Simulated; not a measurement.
# La2SnO: a trial structure relaxed, part 3 of 4

Aim: relax a trial structure of La2SnO and see where it ends.

DFT PBE, scalar-relativistic, plane waves, PAW. Earlier steps stand in the parts before.

## (4) Final relaxation

The end of the coarse run is made exact in the group found at a tolerance of 0.06 Å and reduced to its primitive cell.

input.yaml

```yaml
crystal:
  lattice:
    - [4.0198198822, 0.0, 0.0]
    - [0.0, 4.0198198822, 0.0]
    - [0.0, 0.0, 14.7977676624]
  atoms:
    - { symbol: La, position: [0.0, 0.5, 0.9126665955] }
    - { symbol: La, position: [0.5, 0.0, 0.0873334045] }
    - { symbol: La, position: [0.0, 0.0, 0.5] }
    - { symbol: La, position: [0.5, 0.5, 0.5] }
    - { symbol: Sn, position: [0.5, 0.0, 0.3154213562] }
    - { symbol: Sn, position: [0.0, 0.5, 0.6845786438] }
    - { symbol: O, position: [0.0, 0.5, 0.060837916] }
    - { symbol: O, position: [0.5, 0.0, 0.939162084] }
basis:
  ecutwfc: 420
kpoints:
  mp_grid: { grid: [10, 10, 4] }
hamiltonian:
  xc: pbe
scf:
  occupations: { method: gaussian, width: 0.1 }
output:
  forces: true
  stress: true
  eigenvalues: true
  write_density: true
  write_potential: true
  elf: true
  volumetric_format: npy
relax:
  adjacent_minimum: "off"
  f_tol: 0.01
  max_steps: 80
  cell: { stress_tol: 0.05 }
```

The run is started by

```console
> dft run input.yaml --threads 1 --pin off --max-ram 2560MiB --backend cpu --events-out ev --progress --plain --runs-dir out
```

Standard output:

```text
Warning: RAYON_NUM_THREADS=1 ignored (pool sized by the plan → 1); use --threads N
[... 10 set-up lines as earlier in the session ...]
Crystal: 8 atoms, lattice volume = 239.116 Å³
Basis set: ecut = 420 eV, 4697 PW (Γ), exchange–correlation on 54×54×200 points (8 copies of the dense FFT grid, shifted against one another)
Bands: 51, of which v1, the nominal top of the filled ones, is band 42 counted from 1 (41 counted from 0)
[... 1 set-up line as earlier in the session ...]
Space group: P4/nmm (ITA 129), of the structure as read, at distance tolerance 6.2e-5 Å
k-points: 63 of 400
[... 10 set-up lines as earlier in the session ...]
SCF iter   1: F=—  HF=-38187.421238 eV  |F-HF|=—  |Δ(HF+E_count)|=         —  Δρ=1.80e-2  dr2=1.53e1  ethr=1.77e-3  ⟨swp⟩=7.2  Hψ=14196  notcnv=0
preconditioner: auto → LDOS  [metal: Δε(μ)=0.020 eV  Ē_g=13.950 eV  σ=0.100 eV  W_gap=0.11  n_scr=50 (ndim 8)  ℏωp=20.9 eV  f_vac=0.028  D(μ)=7.38/eV (n_scr^D=58)  β→1.0]
SCF iter   2: F=—  HF=-38186.906768 eV  |F-HF|=—  |Δ(HF+E_count)|=   5.14e-1  Δρ=6.64e-3  dr2=1.13e0  ethr=1.77e-3  ⟨swp⟩=6.2  Hψ=5837  notcnv=0  defer=138
SCF iter   3: F=—  HF=-38186.864409 eV  |F-HF|=—  |Δ(HF+E_count)|=   4.24e-2  Δρ=4.10e-3  dr2=7.71e-2  ethr=1.35e-3  ⟨swp⟩=6.1  Hψ=5617  notcnv=0  defer=135
SCF iter   4: F=—  HF=-38186.854554 eV  |F-HF|=—  |Δ(HF+E_count)|=   9.86e-3  Δρ=1.31e-3  dr2=1.55e-2  ethr=9.17e-5  ⟨swp⟩=3.1  Hψ=4656  notcnv=0  defer=138
SCF iter   5: F=—  HF=-38186.853721 eV  |F-HF|=—  |Δ(HF+E_count)|=   8.32e-4  Δρ=5.11e-4  dr2=1.20e-3  ethr=1.84e-5  ⟨swp⟩=2.0  Hψ=3568  notcnv=0  defer=138
SCF iter   6: F=—  HF=-38186.853701 eV  |F-HF|=—  |Δ(HF+E_count)|=   2.00e-5  Δρ=1.57e-4  dr2=5.05e-4  ethr=1.43e-6  ⟨swp⟩=2.0  Hψ=4476  notcnv=0  defer=138
SCF iter   7: F=—  HF=-38186.853689 eV  |F-HF|=—  |Δ(HF+E_count)|=   1.19e-5  Δρ=6.23e-5  dr2=8.12e-5  ethr=6.02e-7  ⟨swp⟩=1.2  Hψ=3132  notcnv=0  defer=138
SCF iter   8: F=—  HF=-38186.853839 eV  |F-HF|=—  |Δ(HF+E_count)|=   1.50e-4  Δρ=1.21e-5  dr2=3.79e-7  ethr=9.66e-8  ⟨swp⟩=2.1  Hψ=4785  notcnv=0  defer=139
SCF iter   9: F=-38186.853839 eV  HF=-38186.853839 eV  |F-HF|=8.27e-9  |Δ(HF+E_count)|=   2.53e-7  Δρ=3.40e-6  dr2=4.64e-8  ethr=1.19e-10  ⟨swp⟩=30.4  Hψ=38330  notcnv=0
SCF 1 converged in 9 iterations: F = -38186.853839 eV  dr2 = 4.64e-8
relax step   1: F+E_penalty+E_count = -38186.85383938 eV  Δ(F+E_penalty+E_count) = +0.000e0 eV  max|allowed force component| = 2.450e-1 eV/Å  Δτ_max = 0.0000 Å  P = -0.200 GPa  Ω = 239.116 Å³  (9 SCF iters, dr2 threshold 1.00e-7 eV, accepted)
Crystal: 8 atoms, lattice volume = 236.109 Å³
Basis set: ecut = 420 eV, 4617 PW (Γ), exchange–correlation on 54×54×200 points (8 copies of the dense FFT grid, shifted against one another)
Initial density: handed on by an earlier stage of this run
Initial wavefunctions: those handed on with the density
SCF iter   1: F=—  HF=-38187.088763 eV  |F-HF|=—  |Δ(HF+E_count)|=         —  Δρ=1.75e-2  dr2=6.05e0  ethr=3.10e-3  ⟨swp⟩=16.4  Hψ=18261  notcnv=0
preconditioner: auto → LDOS  [metal: Δε(μ)=0.007 eV  Ē_g=13.904 eV  σ=0.100 eV  W_gap=0.04  n_scr=50 (ndim 8)  ℏωp=21.1 eV  f_vac=0.023  D(μ)=9.93/eV (n_scr^D=84)  β→1.0]
SCF iter   2: F=—  HF=-38186.950415 eV  |F-HF|=—  |Δ(HF+E_count)|=   1.38e-1  Δρ=1.96e-2  dr2=1.09e0  ethr=3.10e-3  ⟨swp⟩=4.8  Hψ=6555  notcnv=0  defer=155
SCF iter   3: F=—  HF=-38186.733540 eV  |F-HF|=—  |Δ(HF+E_count)|=   2.17e-1  Δρ=7.06e-3  dr2=1.75e-1  ethr=1.29e-3  ⟨swp⟩=4.1  Hψ=6303  notcnv=0  defer=157
SCF iter   4: F=—  HF=-38186.711499 eV  |F-HF|=—  |Δ(HF+E_count)|=   2.20e-2  Δρ=1.65e-3  dr2=2.07e-2  ethr=2.08e-4  ⟨swp⟩=2.7  Hψ=5610  notcnv=0  defer=156
SCF iter   5: F=—  HF=-38186.709116 eV  |F-HF|=—  |Δ(HF+E_count)|=   2.38e-3  Δρ=4.10e-4  dr2=1.74e-3  ethr=2.47e-5  ⟨swp⟩=2.0  Hψ=4115  notcnv=0  defer=156
SCF iter   6: F=—  HF=-38186.709067 eV  |F-HF|=—  |Δ(HF+E_count)|=   4.86e-5  Δρ=1.22e-4  dr2=5.19e-5  ethr=2.07e-6  ⟨swp⟩=1.7  Hψ=3125  notcnv=0  defer=157
SCF iter   7: F=—  HF=-38186.709170 eV  |F-HF|=—  |Δ(HF+E_count)|=   1.03e-4  Δρ=3.27e-5  dr2=3.84e-6  ethr=6.18e-8  ⟨swp⟩=2.2  Hψ=5337  notcnv=0  defer=157
SCF iter   8: F=-38186.709171 eV  HF=-38186.709171 eV  |F-HF|=3.18e-7  |Δ(HF+E_count)|=   7.23e-7  Δρ=1.13e-5  dr2=5.00e-7  ethr=9.52e-10  ⟨swp⟩=32.6  Hψ=39905  notcnv=0
SCF 2 converged in 8 iterations: F = -38186.709171 eV  dr2 = 5.00e-7
  Residual-converged pass: ⟨swp⟩=1.8  Hψ=3534  notcnv=0  max |occ|·‖R‖ = 7.0e-9 eV (tolerance 1.0e-8 eV)  dr2=5.00e-7  dr2_onsite=3.61e-8  max |Δocc| = 1.5e-10
relax step   2: F+E_penalty+E_count = -38186.70917078 eV  Δ(F+E_penalty+E_count) = +1.447e-1 eV  max|allowed force component| = 1.001e0 eV/Å  Δτ_max = 0.1204 Å  P = -0.022 GPa  Ω = 236.109 Å³  energy of the carried Pulay correction = +2.072e-3 eV  (8 SCF iters, dr2 threshold 8.00e-7 eV, rejected (line search))
Crystal: 8 atoms, lattice volume = 235.929 Å³
SCF iter   1: F=—  HF=-38187.108964 eV  |F-HF|=—  |Δ(HF+E_count)|=         —  Δρ=1.39e-2  dr2=3.76e0  ethr=3.10e-3  ⟨swp⟩=17.9  Hψ=16586  notcnv=0
preconditioner: auto → LDOS  [metal: Δε(μ)=0.012 eV  Ē_g=13.781 eV  σ=0.100 eV  W_gap=0.07  n_scr=50 (ndim 8)  ℏωp=21.1 eV  f_vac=0.028  D(μ)=7.68/eV (n_scr^D=66)  β→1.0]
SCF iter   2: F=—  HF=-38186.934150 eV  |F-HF|=—  |Δ(HF+E_count)|=   1.75e-1  Δρ=7.32e-3  dr2=2.62e-1  ethr=3.10e-3  ⟨swp⟩=4.4  Hψ=6210  notcnv=0  defer=112
SCF iter   3: F=—  HF=-38186.897612 eV  |F-HF|=—  |Δ(HF+E_count)|=   3.65e-2  Δρ=3.85e-3  dr2=1.19e-1  ethr=3.12e-4  ⟨swp⟩=4.2  Hψ=5949  notcnv=0  defer=117
SCF iter   4: F=—  HF=-38186.875211 eV  |F-HF|=—  |Δ(HF+E_count)|=   2.24e-2  Δρ=5.56e-4  dr2=1.29e-3  ethr=1.41e-4  ⟨swp⟩=3.0  Hψ=5407  notcnv=0  defer=125
SCF iter   5: F=—  HF=-38186.875141 eV  |F-HF|=—  |Δ(HF+E_count)|=   6.99e-5  Δρ=3.38e-4  dr2=4.60e-4  ethr=1.54e-6  ⟨swp⟩=2.2  Hψ=5173  notcnv=0  defer=117
SCF iter   6: F=—  HF=-38186.875112 eV  |F-HF|=—  |Δ(HF+E_count)|=   2.85e-5  Δρ=2.18e-4  dr2=1.38e-4  ethr=5.48e-7  ⟨swp⟩=2.0  Hψ=4811  notcnv=0  defer=116
SCF iter   7: F=—  HF=-38186.875091 eV  |F-HF|=—  |Δ(HF+E_count)|=   2.12e-5  Δρ=3.01e-5  dr2=4.40e-6  ethr=1.64e-7  ⟨swp⟩=2.0  Hψ=3646  notcnv=0  defer=116
SCF iter   8: F=—  HF=-38186.875245 eV  |F-HF|=—  |Δ(HF+E_count)|=   1.54e-4  Δρ=9.65e-6  dr2=4.19e-7  ethr=5.24e-9  ⟨swp⟩=2.2  Hψ=5732  notcnv=0  defer=116
SCF iter   9: F=—  HF=-38186.875245 eV  |F-HF|=—  |Δ(HF+E_count)|=   6.77e-8  Δρ=3.50e-6  dr2=5.86e-8  ethr=4.99e-10  ⟨swp⟩=2.0  Hψ=5502  notcnv=0  defer=116
SCF iter  10: F=—  HF=-38186.875246 eV  |F-HF|=—  |Δ(HF+E_count)|=   1.14e-8  Δρ=1.15e-6  dr2=7.78e-9  ethr=6.97e-11  ⟨swp⟩=2.0  Hψ=5273  notcnv=0  defer=116
SCF iter  11: F=—  HF=-38186.875246 eV  |F-HF|=—  |Δ(HF+E_count)|=  8.73e-11  Δρ=2.85e-7  dr2=3.39e-10  ethr=9.27e-12  ⟨swp⟩=2.1  Hψ=5295  notcnv=0  defer=116
SCF iter  12: F=-38186.875246 eV  HF=-38186.875246 eV  |F-HF|=1.46e-11  |Δ(HF+E_count)|=  1.31e-10  Δρ=9.07e-8  dr2=2.40e-11  ethr=1.00e-12  ⟨swp⟩=26.6  Hψ=28601  notcnv=0
SCF 3 converged in 12 iterations: F = -38186.875246 eV  dr2 = 2.40e-11
  Residual-converged pass: ⟨swp⟩=1.1  Hψ=3486  notcnv=0  max |occ|·‖R‖ = 7.0e-9 eV (tolerance 1.0e-8 eV)  dr2=2.40e-11  dr2_onsite=4.26e-12  max |Δocc| = 1.8e-11
relax step   3: F+E_penalty+E_count = -38186.87524550 eV  Δ(F+E_penalty+E_count) = -2.141e-2 eV  max|allowed force component| = 1.364e-1 eV/Å  Δτ_max = 0.0281 Å  P = +0.207 GPa  Ω = 235.929 Å³  energy of the carried Pulay correction = +2.197e-3 eV  (12 SCF iters, accepted)
[... 13 lines left out ...]
relax step   4: F+E_penalty+E_count = -38186.88072675 eV  Δ(F+E_penalty+E_count) = -5.481e-3 eV  max|allowed force component| = 9.126e-2 eV/Å  Δτ_max = 0.0151 Å  P = -0.057 GPa  Ω = 235.251 Å³  energy of the carried Pulay correction = +2.668e-3 eV  (7 SCF iters, dr2 threshold 8.00e-7 eV, accepted)
[... 11 lines left out ...]
relax step   5: F+E_penalty+E_count = -38186.88160826 eV  Δ(F+E_penalty+E_count) = -8.815e-4 eV  max|allowed force component| = 6.751e-3 eV/Å  Δτ_max = 0.0068 Å  P = +0.041 GPa  Ω = 234.996 Å³  energy of the carried Pulay correction = +2.845e-3 eV  (6 SCF iters, dr2 threshold 5.20e-7 eV, accepted)
[... 11 lines left out ...]
relax step   6: F+E_penalty+E_count = -38186.88146170 eV  Δ(F+E_penalty+E_count) = +1.466e-4 eV  max|allowed force component| = 1.620e-3 eV/Å  Δτ_max = 0.0012 Å  P = -0.006 GPa  Ω = 235.267 Å³  energy of the carried Pulay correction = +2.657e-3 eV  (7 SCF iters, dr2 threshold 8.37e-9 eV, accepted)
Initial wavefunctions: pseudopotential atomic-orbital guess (no wavefunctions were taken with the density)
iter 1 solved again at ethr=3.10e-7 eV; its pass at ethr=3.10e-3 eV (dr2=2.60e-4 eV) is discarded
SCF iter   1: F=—  HF=-38186.879109 eV  |F-HF|=—  |Δ(HF+E_count)|=         —  Δρ=6.20e-5  dr2=1.27e-6  ethr=3.10e-7  ⟨swp⟩=7.1  Hψ=25608  notcnv=0
preconditioner: auto → LDOS  [metal: Δε(μ)=0.006 eV  Ē_g=13.912 eV  σ=0.100 eV  W_gap=0.03  n_scr=50 (ndim 8)  ℏωp=21.1 eV  f_vac=0.026  D(μ)=7.57/eV (n_scr^D=66)  β→1.0]
SCF iter   2: F=—  HF=-38186.879310 eV  |F-HF|=—  |Δ(HF+E_count)|=   2.01e-4  Δρ=3.67e-5  dr2=2.61e-6  ethr=1.51e-9  ⟨swp⟩=3.0  Hψ=6266  notcnv=0
SCF iter   3: F=—  HF=-38186.879309 eV  |F-HF|=—  |Δ(HF+E_count)|=   3.65e-7  Δρ=1.83e-5  dr2=7.72e-7  ethr=1.51e-9  ⟨swp⟩=2.2  Hψ=4969  notcnv=0
SCF iter   4: F=—  HF=-38186.879309 eV  |F-HF|=—  |Δ(HF+E_count)|=   1.35e-7  Δρ=5.62e-6  dr2=7.08e-8  ethr=9.20e-10  ⟨swp⟩=2.0  Hψ=3609  notcnv=0
SCF iter   5: F=—  HF=-38186.879309 eV  |F-HF|=—  |Δ(HF+E_count)|=   1.30e-8  Δρ=9.53e-7  dr2=2.11e-9  ethr=8.43e-11  ⟨swp⟩=2.0  Hψ=4414  notcnv=0
SCF iter   6: F=-38186.879309 eV  HF=-38186.879309 eV  |F-HF|=2.91e-11  |Δ(HF+E_count)|=  2.84e-10  Δρ=6.17e-8  dr2=2.69e-11  ethr=1.00e-12  ⟨swp⟩=11.4  Hψ=22493  notcnv=0
SCF 7 converged in 6 iterations: F = -38186.879309 eV  dr2 = 2.69e-11
relax step   7: F+E_penalty+E_count = -38186.87930915 eV  Δ(F+E_penalty+E_count) = +2.153e-3 eV  max|allowed force component| = 1.720e-3 eV/Å  Δτ_max = 0.0000 Å  P = -0.021 GPa  Ω = 235.267 Å³  stress off target by 2.98e-2 GPa  SCF on the basis re-selected at this cell (its energy is not comparable with the rows above)  (6 SCF iters)
basis re-selected at this cell: Δ(F+E_penalty+E_count) = +2.153e-3 eV, ΔP = -0.015 GPa vs the last step (what re-selecting the basis moved, of the pressure what is left beyond the Pulay correction that the steps carried, after the strain that the cell walked since its last selection, with what the two solves' SCF thresholds leave and, on support functions, any second-order correction that the steps lacked; it is no measure of the basis error at this ecutwfc). This SCF's stress stands 2.98e-2 GPa from its target on what of the cell is left free (relax.cell.stress_tol is 5.00e-2 GPa) and its largest allowed force component is 1.72e-3 eV/Å (relax.f_tol is 1.00e-2 eV/Å): within both
SCF converged after 6 iterations
Free energy (F): -38186.879309 eV
Harris-Foulkes:  -38186.879309 eV  (|F-HF|=2.91e-11)
Internal energy: -38186.841484 eV  (E = F + TS)
E sigma→0 (E₀):  -38186.860396 eV
Entropy (-TS):   -0.037826 eV (-4.728 meV/atom)
Fermi energy:    9.581422 eV
--- Per-component energies (eV) ---
  E_band       = -450.968560
  E_kinetic    = 1500.844313
  E_local      = -5015.063822  (includes V_loc(G=0)·N_el)
  E_nonlocal   = 419.044138
  E_hartree    = 2327.629008
  E_xc         = -1471.823000
  E_vxc        = -973.251306  (∫ρ·V_xc dr)
  E_paw        = -30257.471130  (= ΣΔE_a)
  E_vpaw       = -1037.804735  (= ΣTr[D̂ρ^β])
  E_aug_tail   = 0.004742  (compensation charges beyond the density's cutoff)
  E_ewald      = -5690.005731
  E_smearing   = -0.037826  (= −TS)
  E_closure    = 0.000000  (closes the sum)
  Σ components = -38186.879309   (vs F -38186.879309, Δ=0.00e0)
--- Forces (eV/Å), atoms counted from 1 ---
  atom   1  La     0.00000000    -0.00000000     0.00172004
  atom   2  La    -0.00000000     0.00000000    -0.00172004
  atom   3  La     0.00000000     0.00000000    -0.00000000
  atom   4  La    -0.00000000    -0.00000000    -0.00000000
  atom   5  Sn     0.00000000    -0.00000000     0.00092871
  atom   6  Sn    -0.00000000     0.00000000    -0.00092871
  atom   7  O     -0.00000000     0.00000000    -0.00156990
  atom   8  O      0.00000000    -0.00000000     0.00156990
  max |Σ_I F_I| component: 1.41e-17 eV/Å
--- Stress (GPa, compression-positive) ---
       -0.029795      -0.000000      -0.000000
       -0.000000      -0.029795      -0.000000
       -0.000000      -0.000000      -0.003874
  P = ⅓ Tr σ = -0.0212 GPa (-0.212 kbar)
--- Band table (eV; the first three rows and the last of 63) ---
  k-point 0: bands = ["-24.0564", "-23.9242", "-23.8171", "-21.6232", "-11.4253", "-11.4235", "-11.3931", "-11.3931", "-11.3349", "-11.3349", "-11.3318", "-11.3318", "-11.3258", "-11.3236", "-10.3964", "-9.9887", "-8.8392", "-8.8392", "-7.6733", "-7.6733", "-7.4422", "-7.3981", "-7.3981", "-6.7065", "-6.5800", "-5.5031", "-4.2419", "-4.2419", "2.1618", "2.5860", "5.0229", "5.0229", "5.1457", "5.1983", "5.3846", "5.3846", "5.5529", "7.5723", "7.8852", "8.1803", "9.0464", "9.2157", "9.2958", "9.2958", "9.6708", "10.0880", "10.6114", "10.7646", "10.7869", "10.8409", "10.9313"]
  k-point 1: bands = ["-24.0564", "-23.9242", "-23.8171", "-21.6232", "-11.4253", "-11.4235", "-11.3931", "-11.3931", "-11.3349", "-11.3349", "-11.3318", "-11.3318", "-11.3271", "-11.3222", "-10.3964", "-9.9887", "-8.8392", "-8.8392", "-7.6733", "-7.6733", "-7.4422", "-7.3981", "-7.3981", "-6.7065", "-6.5800", "-5.5031", "-4.2419", "-4.2419", "2.1539", "2.5986", "5.0229", "5.0229", "5.1448", "5.2110", "5.3846", "5.3846", "5.5045", "7.7055", "7.8852", "8.1804", "8.9703", "9.0871", "9.2952", "9.2952", "9.6708", "10.1967", "10.6115", "10.7679", "10.7869", "10.8326", "10.9237"]
  k-point 2: bands = ["-24.0564", "-23.9242", "-23.8171", "-21.6232", "-11.4253", "-11.4235", "-11.3931", "-11.3931", "-11.3349", "-11.3349", "-11.3318", "-11.3318", "-11.3280", "-11.3213", "-10.3964", "-9.9887", "-8.8392", "-8.8392", "-7.6733", "-7.6733", "-7.4422", "-7.3981", "-7.3981", "-6.7065", "-6.5799", "-5.5031", "-4.2419", "-4.2419", "2.1463", "2.6109", "5.0229", "5.0229", "5.1443", "5.2281", "5.3845", "5.3845", "5.4538", "7.8726", "7.8852", "8.1804", "8.7696", "9.0700", "9.2946", "9.2946", "9.6707", "10.2836", "10.6116", "10.7718", "10.7869", "10.8248", "10.9174"]
  k-point 62: bands = ["-23.9208", "-23.9208", "-22.7186", "-22.7186", "-11.4088", "-11.4088", "-11.3821", "-11.3821", "-11.3447", "-11.3447", "-11.3377", "-11.3377", "-11.3170", "-11.3170", "-10.1660", "-10.1660", "-9.8234", "-9.8234", "-8.1476", "-8.1476", "-7.7327", "-7.7327", "-6.6005", "-6.6005", "-6.3919", "-6.3919", "-3.4947", "-3.4947", "3.7578", "3.7578", "4.6730", "4.6730", "5.2956", "5.2956", "5.4400", "5.4400", "7.6449", "7.6449", "8.2527", "8.2527", "8.8163", "8.8163", "10.1766", "10.1766", "10.3288", "10.3288", "10.6153", "10.6153", "10.7429", "10.7429", "10.7857"]
--- Relaxed structure (6 steps of the walk, 5 accepted, 1 SCFs on fresh bases) ---
  F+E_penalty+E_count = -38186.87930915 eV   max|allowed force component| = 1.720e-3 eV/Å   (the final SCF, on the basis selected at the relaxed cell)
  cell:  # Å, volume = 235.2674 Å³
    - [3.977194426721572, -5.612932195616528e-34, -2.3777102576434494e-34]
    - [-5.612932195616528e-34, 3.977194426721572, -4.989273062770247e-34]
    - [-1.2770502640054408e-33, -1.836652032944785e-33, 14.873325023119726]
  atoms:
    - { symbol: La, position: [8.619278105882007e-34, 0.49999999999999994, 0.9116799646790249] }
    - { symbol: La, position: [0.49999999999999994, 2.7511309403454144e-35, 0.08832003532097497] }
    - { symbol: La, position: [-6.335088929933089e-35, -7.95394999759728e-35, 0.5] }
    - { symbol: La, position: [0.49999999999999994, 0.49999999999999994, 0.5] }
    - { symbol: Sn, position: [0.49999999999999994, -3.5371683518726727e-35, 0.31225496782249046] }
    - { symbol: Sn, position: [3.274219120820333e-34, 0.49999999999999994, 0.6877450321775095] }
    - { symbol: O, position: [-1.0530095850218299e-33, 0.49999999999999994, 0.06111267073115857] }
    - { symbol: O, position: [0.49999999999999994, 6.045001998173949e-35, 0.9388873292688414] }
```

It took 6.8 min on 1 thread of Arm Neoverse V2, shared host; peak memory 0.84 GiB.

Relaxation path:

| step | E - E(step 1) (eV/cell) | largest force component (eV/Å) | pressure (GPa) | volume (Å³) |
| --- | --- | --- | --- | --- |
| 1 | 0.0000 | 0.2450 | -0.20 | 239.12 |
| 2 | 0.1447 | 1.0012 | -0.02 | 236.11 |
| 3 | -0.0214 | 0.1364 | 0.21 | 235.93 |
| 4 | -0.0269 | 0.0913 | -0.06 | 235.25 |
| 5 | -0.0278 | 0.0068 | 0.04 | 235.00 |
| 6 | -0.0276 | 0.0016 | -0.01 | 235.27 |
| 7 | -0.0255 | 0.0017 | -0.02 | 235.27 |

Step 1 is the start. Step 7 repeats the geometry before it on a plane-wave basis chosen anew for that cell, so its energy need not be comparable with the rows above. Step 2 was tried and not accepted.

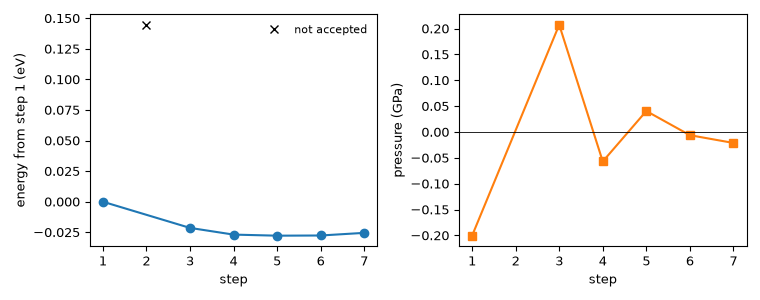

Energy and pressure along the relaxation.

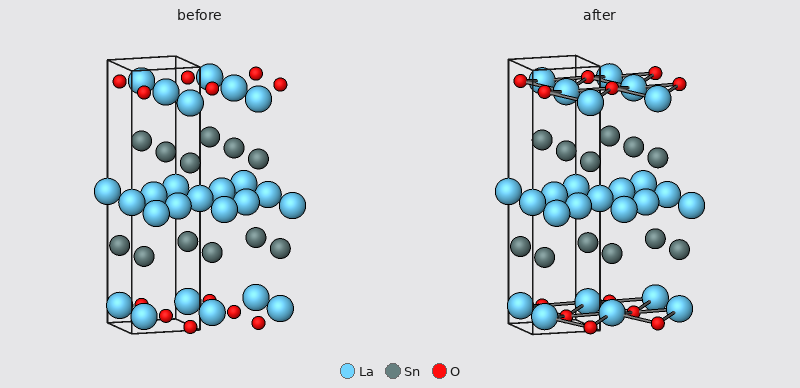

Before and after, at one scale.

|  | before | after | change |
| --- | --- | --- | --- |
| a (Å) | 4.020 | 3.977 | -1.1 % |
| b (Å) | 4.020 | 3.977 | -1.1 % |
| c (Å) | 14.798 | 14.873 | +0.5 % |
| volume (Å³/atom) | 29.89 | 29.41 | -1.6 % |
| shortest distance (Å) | 2.193 | 2.223 | +1.4 % |
| space group (0.01 Å) | P4/nmm | P4/nmm | same |

The run keeps the 16 symmetry operations of the start, so it could not have lowered the symmetry.

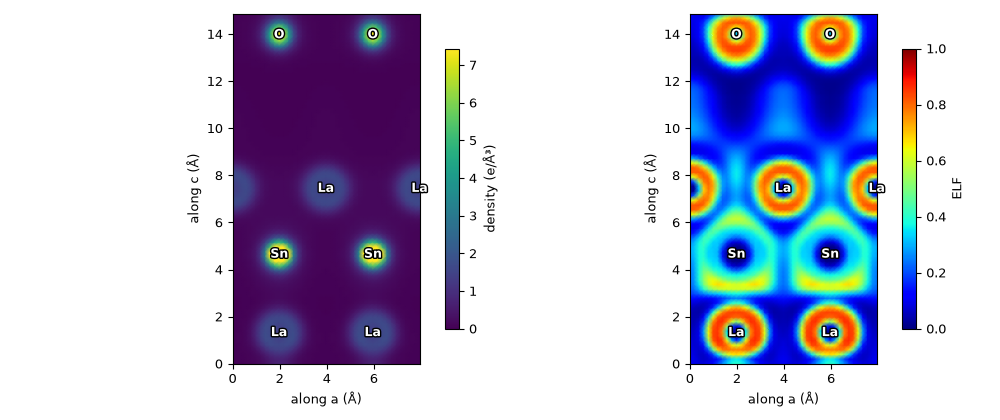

Density (left) and ELF (right) in a lattice plane of the grid's cell (edges 3.98 and 14.87 Å, at 0.000 of the third edge), which holds La and Sn and O. Only atoms in the plane are labelled; the density scale stops at 7.44 e/Å³. Both are smooth fields of the valence electrons: close to the nuclei they are not physical.

Maxima of ELF outside the ion cores: 0.85 beside O, off the lines to its neighbours, 0.7 Å from O; 0.83 in the shell around O, 0.6 Å from O; 0.67 beside Sn, off the lines to its neighbours, 1.5 Å from Sn.

[end of part 3 of 4]
